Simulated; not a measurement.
## V_Ga-H2 in GaAs (F-43m), charge −1

Aim: the structure, spin and electronic states of V_Ga-H2 in GaAs (F-43m) with charge −1. The model is a cell of 64 host atoms with 1 Ga taken out and 2 H put in.

Program: an electronic-structure code. Level of theory: plane-wave PAW DFT, PBE; relaxation and single points of a defect supercell at fixed charge in a uniform background. Results are calculated unless marked as measured.

## (1) Set-up

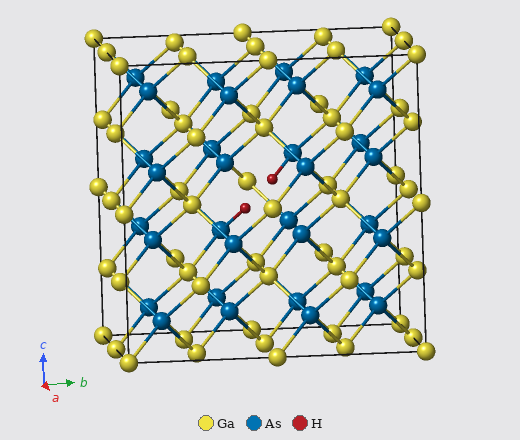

The cell as given, slightly off an axis (gallium yellow, arsenic blue, hydrogen red). Bonds to atoms that aren't drawn are left out. Some periodic images of atoms are drawn too.

The cell holds 65 atoms: 31 Ga, 32 As and 2 H. Its edges and angles: a = 11.487 Å, b = 11.487 Å, c = 11.487 Å, α = 90.0°, β = 90.0°, γ = 90.0°. It derives from GaAs (space group F-43m). Nearest the centre at fractional (0.500, 0.500, 0.500): H64 at 0.93 Å, H65 at 0.93 Å, As46 at 2.49 Å, As8 at 2.49 Å, As53 at 2.49 Å, As31 at 2.49 Å, Ga19 at 4.06 Å, Ga27 at 4.06 Å. The cell carries charge −1.

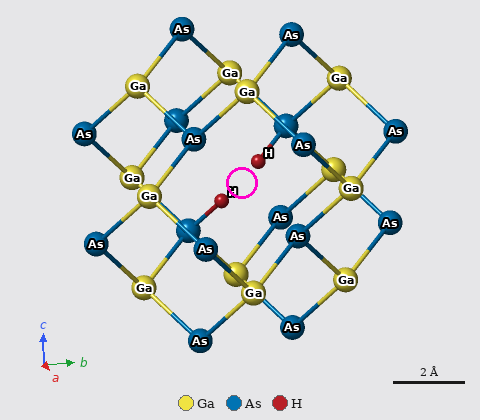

The atoms within 5 Å of the centre. A ring marks the centre wherever it is empty.

The host's dielectric constants go in as inputs: 15.80 for the electrons alone, 18.01 with the ions, from a response run on this crystal (DFPT, PBE) at that run's own cell.

The cell's shortest repeat is 11.5 Å.

Spin is on, and the cell's moment is fixed at 2 μB.

## (2) Geometry, PBE

Each atom starts 0.05 Å or so off its site in a random direction: a symmetric start keeps its symmetry, and would miss off-centre moves and Jahn–Teller distortions. Forces are taken at the zone centre alone. The cell holds 1 electron more than the neutral one, with a uniform background that keeps it neutral on the whole. The moment is locked at 2 μB to get this spin state; other moments, where tried, are runs of their own.

Input file qm1_M2.relax_smeared/input.yaml:

```yaml
crystal:
  lattice:
    - [11.48698958, 0.0, 0.0]
    - [0.0, 0.0, -11.48698958]
    - [0.0, 11.48698958, 0.0]
  atoms:
    - { symbol: Ga, position: [0.0, 0.0, 0.0] }
    - { symbol: Ga, position: [0.0, 0.25, 0.25] }
    - { symbol: Ga, position: [0.25, 0.0, 0.25] }
    - { symbol: Ga, position: [0.25, 0.25, 0.0] }
    - { symbol: As, position: [0.125, 0.125, 0.375] }
    - { symbol: As, position: [0.125, 0.375, 0.125] }
    - { symbol: As, position: [0.375, 0.125, 0.125] }
    - { symbol: As, position: [0.375, 0.375, 0.375] }
    - { symbol: Ga, position: [0.0, 0.0, 0.5] }
    - { symbol: Ga, position: [0.0, 0.25, 0.75] }
    - { symbol: Ga, position: [0.25, 0.0, 0.75] }
    - { symbol: Ga, position: [0.25, 0.25, 0.5] }
    - { symbol: As, position: [0.125, 0.125, 0.875] }
    - { symbol: As, position: [0.125, 0.375, 0.625] }
    - { symbol: As, position: [0.375, 0.125, 0.625] }
    - { symbol: As, position: [0.375, 0.375, 0.875] }
    - { symbol: Ga, position: [0.0, 0.5, 0.0] }
    - { symbol: Ga, position: [0.0, 0.75, 0.25] }
    - { symbol: Ga, position: [0.25, 0.5, 0.25] }
    - { symbol: Ga, position: [0.25, 0.75, 0.0] }
    - { symbol: As, position: [0.125, 0.625, 0.375] }
    - { symbol: As, position: [0.125, 0.875, 0.125] }
    - { symbol: As, position: [0.375, 0.625, 0.125] }
    - { symbol: As, position: [0.375, 0.875, 0.375] }
    - { symbol: Ga, position: [0.0, 0.5, 0.5] }
    - { symbol: Ga, position: [0.0, 0.75, 0.75] }
    - { symbol: Ga, position: [0.25, 0.5, 0.75] }
    - { symbol: Ga, position: [0.25, 0.75, 0.5] }
    - { symbol: As, position: [0.125, 0.625, 0.875] }
    - { symbol: As, position: [0.125, 0.875, 0.625] }
    - { symbol: As, position: [0.375, 0.625, 0.625] }
    - { symbol: As, position: [0.375, 0.875, 0.875] }
    - { symbol: Ga, position: [0.5, 0.0, 0.0] }
    - { symbol: Ga, position: [0.5, 0.25, 0.25] }
    - { symbol: Ga, position: [0.75, 0.0, 0.25] }
    - { symbol: Ga, position: [0.75, 0.25, 0.0] }
    - { symbol: As, position: [0.625, 0.125, 0.375] }
    - { symbol: As, position: [0.625, 0.375, 0.125] }
    - { symbol: As, position: [0.875, 0.125, 0.125] }
    - { symbol: As, position: [0.875, 0.375, 0.375] }
    - { symbol: Ga, position: [0.5, 0.0, 0.5] }
    - { symbol: Ga, position: [0.5, 0.25, 0.75] }
    - { symbol: Ga, position: [0.75, 0.0, 0.75] }
    - { symbol: Ga, position: [0.75, 0.25, 0.5] }
    - { symbol: As, position: [0.625, 0.125, 0.875] }
    - { symbol: As, position: [0.625, 0.375, 0.625] }
    - { symbol: As, position: [0.875, 0.125, 0.625] }
    - { symbol: As, position: [0.875, 0.375, 0.875] }
    - { symbol: Ga, position: [0.5, 0.5, 0.0] }
    - { symbol: Ga, position: [0.5, 0.75, 0.25] }
    - { symbol: Ga, position: [0.75, 0.5, 0.25] }
    - { symbol: Ga, position: [0.75, 0.75, 0.0] }
    - { symbol: As, position: [0.625, 0.625, 0.375] }
    - { symbol: As, position: [0.625, 0.875, 0.125] }
    - { symbol: As, position: [0.875, 0.625, 0.125] }
    - { symbol: As, position: [0.875, 0.875, 0.375] }
    - { symbol: Ga, position: [0.5, 0.75, 0.75] }
    - { symbol: Ga, position: [0.75, 0.5, 0.75] }
    - { symbol: Ga, position: [0.75, 0.75, 0.5] }
    - { symbol: As, position: [0.625, 0.625, 0.875] }
    - { symbol: As, position: [0.625, 0.875, 0.625] }
    - { symbol: As, position: [0.875, 0.625, 0.625] }
    - { symbol: As, position: [0.875, 0.875, 0.875] }
    - { symbol: H, position: [0.453034, 0.453034, 0.453034] }
    - { symbol: H, position: [0.453034, 0.546966, 0.546966] }
  host:
    repeats: [2, 2, 2]
    atoms:
      - { symbol: Ga, position: [0.0, 0.0, 0.0] }
      - { symbol: Ga, position: [0.0, 0.5, 0.5] }
      # ... 6 more atoms of the perfect host
total_charge: -1
basis:
  ecutwfc: 420
  xc_grid: 2
hamiltonian:
  xc: pbe
kpoints:
  mp_grid: { grid: [1, 1, 1] }
magnetization:
  spin_polarized: true
  initial_magnetization: 2
  spin_locking: { lock_magnetization: hard }
scf:
  occupations: { method: fermi_dirac, width: 0.01 }
  max_iter: 80
output:
  forces: true
  charged_corrections:
    epsilon: 15.8
    static_epsilon: 18.01
    defect_position: [0.5, 0.5, 0.5]
relax:
  f_tol: 0.01
  max_steps: 80
  random_displacement: { amplitude: 0.05, seed: 3714 }
checkpoint:
  write: "../qm1_M2.relax_smeared.run"
  compress: false
  write_wavefunctions: true
  write_every: 100000
```

Run with:

```console
dft run input.yaml --threads 4 --pin off --max-ram 14131MiB --backend cpu --events-out ev --progress --plain --runs-dir out
```

Numbers of over 12 decimals in the logs are rounded to 6 here.

The log of the run:

```text
[... repeated set-up lines and file paths are left out, and long positions are rounded to six places ...]
Engine: dft, aarch64-unknown-linux-gnu
Pseudopotentials: kind: paw
Pseudopotential: Ga, paw, valence charge 13, recommended cutoff 420 eV (normal), Ga.paw
Pseudopotential: As, paw, valence charge 15, recommended cutoff 420 eV (normal), As.paw
Pseudopotential: H, paw, valence charge 1, recommended cutoff 420 eV (normal), H.paw
Functional definition: PBE
  parameter kappa = 0.804
  parameter beta = 0.066725
  exchange = pbe_x(kappa = kappa, mu = beta*pi^2/3)
  correlation = pbe_c(beta = beta)
Crystal: 65 atoms, lattice volume = 1515.719 Å³
Basis set: ecut = 420 eV, 29423 PW (Γ), exchange–correlation on 160×160×160 points (8 copies of the dense FFT grid, shifted against one another)
Bands: 533, of which v1, the nominal top of the filled ones, is band 443 counted from 1 (442 counted from 0)
Symmetry: 1 space group operations
k-points: 1
Non-local potential: Ga, projectors of the file, l = 0: 2, l = 1: 2, l = 2: 3, l = 3: 1
Non-local potential: As, projectors of the file, l = 0: 2, l = 1: 2, l = 2: 3, l = 3: 1
Non-local potential: H, projectors of the file, l = 0: 2, l = 1: 1
PAW form: soft (Blöchl's): semilocal exchange-correlation on the pseudo side does not see the compensation charge
PAW one-centre angular grid: Ga, 590 points (default); XC on 64 Gauss nodes
PAW one-centre angular grid: As, 590 points (default); XC on 64 Gauss nodes
PAW one-centre angular grid: H, 110 points (default); XC on 64 Gauss nodes
Initial density: superposition of atomic densities (chi_scale 0.1, normalization cell)
Starting moments: Σ|m| = 2 μB on 65 of 65 sites
Initial wavefunctions: pseudopotential atomic-orbital guess
Functional: x = pbe(κ = 0.804, μ = 0.219515), c = pbe(β = 0.066725)
iter 1 solved again at ethr=2.61e-3 eV; its pass at ethr=3.10e-3 eV (dr2=2.31e1 eV) is discarded
SCF iter   1: F=—  HF=-272712.199574 eV  |F-HF|=—  |Δ(HF+E_count)|=         —  Δρ=1.86e-2 (↑1.86e-2 ↓1.83e-2)  dr2=2.32e1  dr2_m=1.19e-1  M=2.000 μB ∫|m|=2.092 μB  β_m=0.30  ethr=2.61e-3  ⟨swp⟩=1.0  Hψ=4715  notcnv=0
preconditioner: auto → Resta (q_TF=auto, 2.495 Å⁻¹)  ε∞=3.7  [insulator: Δε(μ)=0.171 eV  Ē_g=13.763 eV  σ=0.010 eV  W_gap=1.00  n_scr=388 (ndim 8)  ℏωp=22.7 eV  f_vac=0.007  D(μ)=0.04/eV (n_scr^D=0)  ε∞_Penn≈3.7]
spin=Collinear: Resta preconditioning applied to the charge; magnetization (m = ρ↑ − ρ↓) channel mixes plain (no charge-response kernel on spin).
SCF iter   2: F=—  HF=-272709.123863 eV  |F-HF|=—  |Δ(HF+E_count)|=    3.08e0  Δρ=1.37e-2 (↑1.36e-2 ↓1.37e-2)  dr2=1.10e1  dr2_m=6.70e-2  M=2.000 μB ∫|m|=2.106 μB  β_m=0.58  ethr=2.61e-3  ⟨swp⟩=2.0  Hψ=1245  notcnv=0
SCF iter   3: F=—  HF=-272707.579122 eV  |F-HF|=—  |Δ(HF+E_count)|=    1.54e0  Δρ=3.78e-3 (↑3.78e-3 ↓3.65e-3)  dr2=1.03e0  dr2_m=1.40e-3  M=2.000 μB ∫|m|=2.152 μB  β_m=0.56  ethr=1.24e-3  ⟨swp⟩=2.5  Hψ=1541  notcnv=0  defer=170
SCF iter   4: F=—  HF=-272707.431355 eV  |F-HF|=—  |Δ(HF+E_count)|=   1.48e-1  Δρ=1.24e-3 (↑1.24e-3 ↓1.21e-3)  dr2=1.34e-1  dr2_m=2.68e-4  M=2.000 μB ∫|m|=2.184 μB  β_m=0.75  ethr=1.16e-4  ⟨swp⟩=2.5  Hψ=1493  notcnv=0  defer=170
SCF iter   5: F=—  HF=-272707.496525 eV  |F-HF|=—  |Δ(HF+E_count)|=   6.52e-2  Δρ=3.58e-4 (↑3.38e-4 ↓3.58e-4)  dr2=1.50e-2  dr2_m=4.43e-5  M=2.000 μB ∫|m|=2.195 μB  β_m=0.72  ethr=1.52e-5  ⟨swp⟩=2.0  Hψ=1492  notcnv=0  defer=170
SCF iter   6: F=—  HF=-272707.505680 eV  |F-HF|=—  |Δ(HF+E_count)|=   9.15e-3  Δρ=1.98e-4 (↑1.88e-4 ↓1.98e-4)  dr2=4.03e-3  dr2_m=8.34e-6  M=2.000 μB ∫|m|=2.196 μB  β_m=0.76  ethr=1.69e-6  ⟨swp⟩=2.0  Hψ=1772  notcnv=0  defer=170
SCF iter   7: F=—  HF=-272707.509384 eV  |F-HF|=—  |Δ(HF+E_count)|=   3.70e-3  Δρ=7.77e-5 (↑7.22e-5 ↓7.77e-5)  dr2=6.55e-4  dr2_m=3.38e-6  M=2.000 μB ∫|m|=2.196 μB  β_m=0.74  ethr=4.54e-7  ⟨swp⟩=2.0  Hψ=1492  notcnv=0  defer=170
SCF iter   8: F=—  HF=-272707.510042 eV  |F-HF|=—  |Δ(HF+E_count)|=   6.58e-4  Δρ=3.33e-5 (↑3.33e-5 ↓3.14e-5)  dr2=4.88e-5  dr2_m=1.06e-7  M=2.000 μB ∫|m|=2.196 μB  β_m=0.78  ethr=7.39e-8  ⟨swp⟩=2.0  Hψ=1932  notcnv=0  defer=170
SCF iter   9: F=—  HF=-272707.510118 eV  |F-HF|=—  |Δ(HF+E_count)|=   7.59e-5  Δρ=6.43e-6 (↑6.43e-6 ↓6.18e-6)  dr2=2.41e-6  dr2_m=2.30e-8  M=2.000 μB ∫|m|=2.196 μB  β_m=0.78  ethr=2.82e-10  ⟨swp⟩=3.0  Hψ=3706  notcnv=0
SCF iter  10: F=-272707.510126 eV  HF=-272707.510125 eV  |F-HF|=8.86e-7  |Δ(HF+E_count)|=   6.44e-6  Δρ=2.84e-6 (↑2.81e-6 ↓2.84e-6)  dr2=4.52e-7  dr2_m=6.47e-9  M=2.000 μB ∫|m|=2.196 μB  ethr=2.72e-10  ⟨swp⟩=4.0  Hψ=2913  notcnv=0
SCF 1 converged in 10 iterations: F = -272707.510126 eV  dr2 = 4.52e-7
  greatest PAW one-centre occupation: 0.999 electrons in one spin orbital (limit 2), on the As atom at site 52 (counted from 0), in its partial waves of l = 2
relax step   1: F+E_penalty+E_count = -272707.51012561 eV  Δ(F+E_penalty+E_count) = +0.000e0 eV  max|allowed force component| = 8.951e-1 eV/Å  Δτ_max = 0.0000 Å  (10 SCF iters, dr2 threshold 2.50e-6 eV, accepted)
[... the SCF cycles and remarks between the steps are left out from here to the last step ...]
relax step   2: F+E_penalty+E_count = -272708.51405209 eV  Δ(F+E_penalty+E_count) = -1.004e0 eV  max|allowed force component| = 2.561e-1 eV/Å  Δτ_max = 0.1974 Å  (6 SCF iters, dr2 threshold 5.01e-5 eV, accepted)
relax step   3: F+E_penalty+E_count = -272708.61741491 eV  Δ(F+E_penalty+E_count) = -1.034e-1 eV  max|allowed force component| = 1.457e-1 eV/Å  Δτ_max = 0.1490 Å  (7 SCF iters, dr2 threshold 4.10e-6 eV, accepted)
relax step   4: F+E_penalty+E_count = -272708.64020869 eV  Δ(F+E_penalty+E_count) = -2.279e-2 eV  max|allowed force component| = 4.687e-2 eV/Å  Δτ_max = 0.0522 Å  (7 SCF iters, dr2 threshold 1.74e-6 eV, accepted)
relax step   5: F+E_penalty+E_count = -272708.64292334 eV  Δ(F+E_penalty+E_count) = -2.715e-3 eV  max|allowed force component| = 2.345e-2 eV/Å  Δτ_max = 0.0165 Å  (7 SCF iters, dr2 threshold 2.27e-7 eV, accepted)
SCF iter   1: F=—  HF=-272708.643555 eV  |F-HF|=—  |Δ(HF+E_count)|=         —  Δρ=6.98e-5 (↑5.80e-5 ↓6.98e-5)  dr2=1.83e-4  dr2_m=2.63e-6  M=2.000 μB ∫|m|=2.193 μB  β_m=0.30  ethr=1.88e-7  ⟨swp⟩=4.0  Hψ=2262  notcnv=0  defer=170
SCF iter   2: F=—  HF=-272708.643530 eV  |F-HF|=—  |Δ(HF+E_count)|=   2.52e-5  Δρ=5.05e-5 (↑4.23e-5 ↓5.05e-5)  dr2=7.76e-5  dr2_m=1.33e-6  M=2.000 μB ∫|m|=2.193 μB  β_m=0.61  ethr=2.07e-8  ⟨swp⟩=1.0  Hψ=1226  notcnv=0  defer=170
SCF iter   3: F=—  HF=-272708.643478 eV  |F-HF|=—  |Δ(HF+E_count)|=   5.22e-5  Δρ=9.90e-6 (↑9.03e-6 ↓9.90e-6)  dr2=9.29e-6  dr2_m=3.61e-8  M=2.000 μB ∫|m|=2.193 μB  β_m=0.61  ethr=8.76e-9  ⟨swp⟩=2.0  Hψ=1135  notcnv=0  defer=170
SCF iter   4: F=—  HF=-272708.643477 eV  |F-HF|=—  |Δ(HF+E_count)|=   7.25e-7  Δρ=2.58e-6 (↑2.26e-6 ↓2.58e-6)  dr2=4.50e-7  dr2_m=4.35e-9  M=2.000 μB ∫|m|=2.193 μB  β_m=0.64  ethr=1.05e-9  ⟨swp⟩=2.0  Hψ=1482  notcnv=0  defer=170
SCF iter   5: F=-272708.643477 eV  HF=-272708.643477 eV  |F-HF|=2.61e-8  |Δ(HF+E_count)|=   6.30e-8  Δρ=1.20e-6 (↑1.09e-6 ↓1.20e-6)  dr2=7.40e-8  dr2_m=7.10e-10  M=2.000 μB ∫|m|=2.193 μB  ethr=1.13e-11  ⟨swp⟩=4.0  Hψ=2864  notcnv=0
SCF 6 converged in 5 iterations: F = -272708.643477 eV  dr2 = 7.40e-8
relax step   6: F+E_penalty+E_count = -272708.64347735 eV  Δ(F+E_penalty+E_count) = -5.540e-4 eV  max|allowed force component| = 2.808e-3 eV/Å  Δτ_max = 0.0036 Å  (5 SCF iters, accepted)
NSCF: frozen V_eff on 1 k-points
the band table was solved once a step of the walk had ended and its energy, with any forces and stress, was formed, with the checks that follow a solve (3411 applications of the Hamiltonian). They found nothing against the state; [...]
SCF converged after 5 iterations
Magnetization: 2.0000 μB (444.0000 up, 442.0000 down)
Absolute magnetization: 2.0745 μB (∫|ρ↑−ρ↓|, with the PAW one-centre terms)
Spin contamination: 0.0018 ħ² per cell (⟨S²⟩ above its minimum at these occupations)
Per-site moments (μB) at R_I (Å): [(0.018227, 1.024513), (0.010103, 1.021174), (0.012508, 1.023299), [... 62 left out ...]
Free energy (F): -272708.643477 eV
Harris-Foulkes:  -272708.643477 eV  (|F-HF|=2.61e-8)
Internal energy: -272708.643467 eV  (E = F + TS)
E sigma→0 (E₀):  -272708.643472 eV
Entropy (-TS):   -0.000010 eV (-0.000 meV/atom)
Fermi energy:    7.674620 (↑ 7.999798, ↓ 7.555448) eV
--- Per-component energies (eV) ---
  E_band       = -10468.247597
  E_kinetic    = 6922.114100
  E_local      = -126880.070683  (includes V_loc(G=0)·N_el)
  E_nonlocal   = -8281.379496
  E_hartree    = 63739.036699
  E_xc         = -4691.189072
  E_vxc        = -4352.707554  (∫ρ·V_xc dr)
  E_paw        = -120399.073718  (= ΣΔE_a)
  E_vpaw       = -5354.276720  (= ΣTr[D̂ρ^β])
  E_aug_tail   = -0.005783  (compensation charges beyond the density's cutoff)
  E_ewald      = -83118.075514
  E_smearing   = -0.000010  (= −TS)
  E_closure    = 0.000000  (closes the sum)
  E_deformation_potential = -13.336241  (in the stress; not in F)
  Σ components = -272708.643477   (vs F -272708.643477, Δ=0.00e0)
--- Forces (eV/Å), atoms counted from 1 ---
  atom   1  Ga    -0.00150502     0.00044534     0.00031354
  atom   2  Ga    -0.00128521    -0.00026201    -0.00045417
  [... 5 atoms left out ...]
  atom   8  As     0.00082025     0.00002067    -0.00058463
  [... 10 atoms left out ...]
  atom  19  Ga    -0.00033787    -0.00096102     0.00021000
  [... 7 atoms left out ...]
  atom  27  Ga     0.00007752     0.00021860     0.00088407
  [... 3 atoms left out ...]
  atom  31  As    -0.00099430     0.00013808    -0.00027590
  [... 10 atoms left out ...]
  atom  42  Ga    -0.00034109    -0.00003401    -0.00075831
  [... 1 atom left out ...]
  atom  44  Ga    -0.00019072     0.00050728    -0.00063281
  [... 1 atom left out ...]
  atom  46  As     0.00076071    -0.00061983    -0.00083176
  [... 6 atoms left out ...]
  atom  53  As     0.00133228     0.00072198     0.00078073
  [... 10 atoms left out ...]
  atom  64  H      0.00089074     0.00049503    -0.00083510
  atom  65  H      0.00154098    -0.00098831     0.00078325
  max |Σ_I F_I| component: 8.44e-5 eV/Å
--- Charged-cell corrections in eV (Makov–Payne, q = -1.000 e, ε = 18.010) ---
  F (periodic)     = -272708.643477  (uncorrected; the corrections below are reported, never added to it)
  E_corr1          = +0.098743  (monopole, q²α_M/2εL)
  F Makov-Payne    = -272708.544734  (F + E_corr1; no measured alignment; for a localised charge, not one spread in a band: unchecked)
  no potential alignment in this run, which stands beside a crystal: run the host's input off dft write-host-input, and read the two finished runs by dft place-levels (neither reads a slab, a wire or a sheet, whose cell leaves a vacuum)
--- Band table (eV) ---
  k-point 0 ↑: bands = ["-27.8583", "-27.8582", "-27.8252", "-27.8251", [... 525 left out ...] "13.0714", "13.0880", "13.0889", "13.1086"]
  k-point 0 ↓: bands = ["-27.8532", "-27.8531", "-27.8188", "-27.8187", [... 525 left out ...] "13.0940", "13.1185", "13.1203", "13.1339"]
--- Relaxed structure (6 steps of the walk, 6 accepted, 0 SCFs on fresh bases) ---
  F+E_penalty+E_count = -272708.64347735 eV   max|allowed force component| = 2.808e-3 eV/Å
  atoms:
    - { symbol: Ga, position: [0.000319, 0.000722, -0.000148] }
    - { symbol: Ga, position: [-0.000168, 0.251241, 0.250407] }
    [... 5 atoms left out ...]
    - { symbol: As, position: [0.362872, 0.361708, 0.360871] }
    [... 10 atoms left out ...]
    - { symbol: Ga, position: [0.247479, 0.503762, 0.244171] }
    [... 7 atoms left out ...]
    - { symbol: Ga, position: [0.247451, 0.497690, 0.755588] }
    [... 3 atoms left out ...]
    - { symbol: As, position: [0.362871, 0.639689, 0.638854] }
    [... 10 atoms left out ...]
    - { symbol: Ga, position: [0.506486, 0.254835, 0.745734] }
    [... 1 atom left out ...]
    - { symbol: Ga, position: [0.747703, 0.256488, 0.504815] }
    [... 1 atom left out ...]
    - { symbol: As, position: [0.617903, 0.385115, 0.615460] }
    [... 6 atoms left out ...]
    - { symbol: As, position: [0.617884, 0.616286, 0.384295] }
    [... 10 atoms left out ...]
    - { symbol: H, position: [0.441065, 0.436784, 0.436023] }
    - { symbol: H, position: [0.441026, 0.564542, 0.563741] }
```

Run time: 3.2 min. Hardware: 4 threads of Arm Neoverse V2, shared host; peak memory 4.5 GiB; 13 min of CPU time.

Relaxation path:

| step | energy less that of the first step (eV) | largest force component (eV/Å) |
| --- | --- | --- |
| 1 | 0.0000 | 0.8951 |
| 2 | -1.0039 | 0.2561 |
| 3 | -1.1073 | 0.1457 |
| 4 | -1.1301 | 0.0469 |
| 5 | -1.1328 | 0.0235 |
| 6 | -1.1334 | 0.0028 |

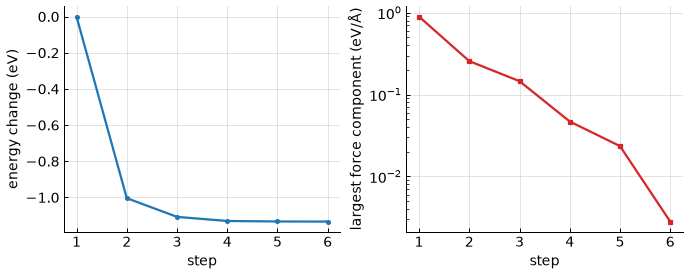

Energy and largest force along the relaxation.

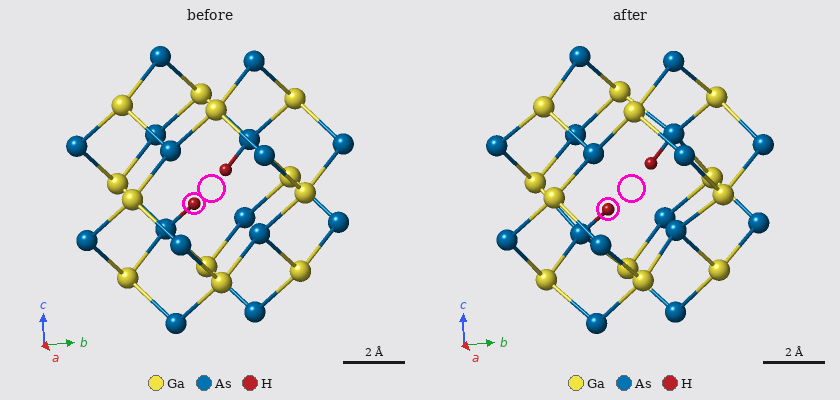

Before and after: the atoms that start within 5 Å of the centre. H64, which moves most, is ringed if it is among them. A ring with no atom in it marks the empty centre.

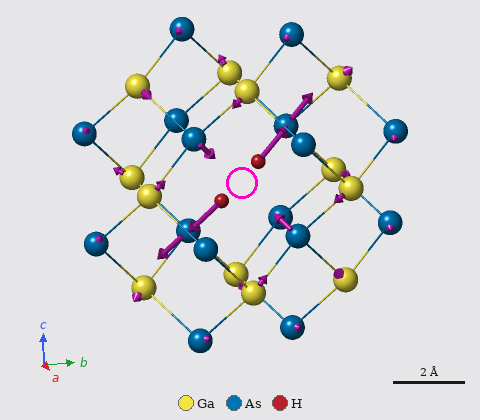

Displacements in the relaxation from the typed sites near the centre, exaggerated, the mean shift taken out; the longest in the cell stands for 0.31 Å. A ring marks the centre wherever it is empty.

The atoms that moved most (Å, from the sites as typed, ahead of the random displacement, the mean shift of all atoms taken out):

| atom | dx | dy | dz | length |
| --- | --- | --- | --- | --- |
| H64 | -0.137 | -0.194 | 0.195 | 0.307 |
| H65 | -0.137 | 0.194 | -0.194 | 0.307 |
| As8 | -0.139 | -0.161 | 0.161 | 0.266 |
| As31 | -0.139 | 0.161 | -0.161 | 0.266 |
| As53 | -0.081 | 0.108 | 0.108 | 0.173 |
| As46 | -0.081 | -0.108 | -0.108 | 0.173 |
| Ga50 | 0.075 | 0.047 | 0.048 | 0.101 |
| Ga42 | 0.075 | -0.047 | -0.047 | 0.101 |

The largest force component ends at 0.0028 eV/Å, within the tolerance of 0.01 eV/Å. The energy fell by 1.13 eV, counted from the randomly displaced start.

The atoms nearest to the centre after the run:

| atom | distance (Å) |
| --- | --- |
| H64 | 1.235 |
| H65 | 1.243 |
| As46 | 2.310 |
| As53 | 2.320 |
| As8 | 2.749 |
| As31 | 2.757 |
| Ga42 | 3.988 |
| Ga44 | 3.990 |
| Ga58 | 3.995 |
| Ga51 | 3.997 |
| Ga50 | 4.002 |
| Ga59 | 4.002 |

Neighbours of the added atoms: H64: As8 1.52, H65 2.08, As46 2.95 Å; H65: As31 1.52, H64 2.08, As46 2.95 Å.

(Continued in part 2 of 2.)

[Logs are printed without paths, hosts, clocks, repeated set-up lines and the standing remarks that a program may print on its own settings, such as how far it seeks lower states.]

[Hosts, paths, dates, database ids (printed as entryN), source tags and the programs' standing remarks are cut or masked in the printed files.]

[A defect's name tells the site on which it was built; relaxed atoms can leave that site.]

[For some hosts the program warned that the k-mesh of the response run may be too coarse for force constants and the static dielectric constant; such warnings are not shown here.]
